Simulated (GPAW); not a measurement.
# Electron bands of SnTe

SnTe (space group Fm3̄m, No. 225); a = 6.302 Å. These bands were calculated in GPAW with the PBE functional (a plane-wave cutoff of 450 eV). Dots are the computed points. Zero is the top of the valence band.

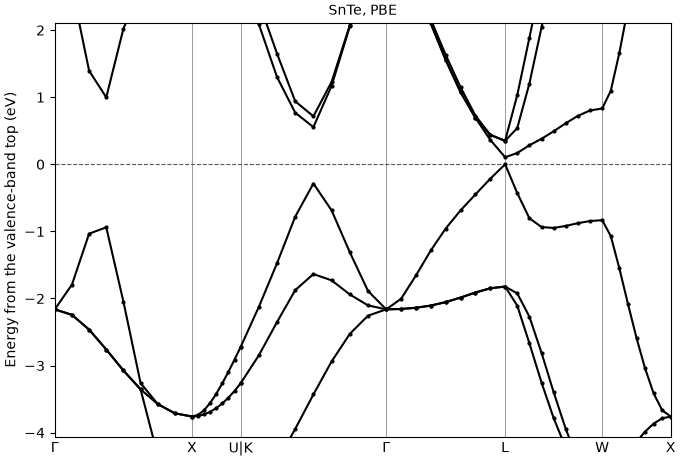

Both band edges lie at L on this path. The smallest gap on the path, 0.11 eV, is a vertical one to within 0.01 eV. No spin–orbit coupling is included, which for Te and Sn changes the bands noticeably.

```
point  highest filled (eV)  lowest empty (eV)  difference (eV)
    Γ                −2.16               3.33             5.50
    X                −3.76               2.17             5.93
    U                −2.72               3.01             5.73
    K                −2.72               3.01             5.73
    L                 0.00               0.11             0.11
    W                −0.83               0.83             1.67
```

Some of these levels lie outside the frame of the plot.

Wall times in the study that this comes from, which may hold more runs than are used here (GPAW, PBE, SnTe, 2 atoms, cutoff 450 eV), all on 4 MPI ranks of AMD EPYC 9R45 (Zen 5), shared host:

| run | k-mesh | wall time |
| --- | --- | --- |
| SCF | 6×6×6 | 3.5 s |
| bands | – | 4.6 s |

Each time is that of one step. Some steps read the files of earlier runs, which need not all be listed here.
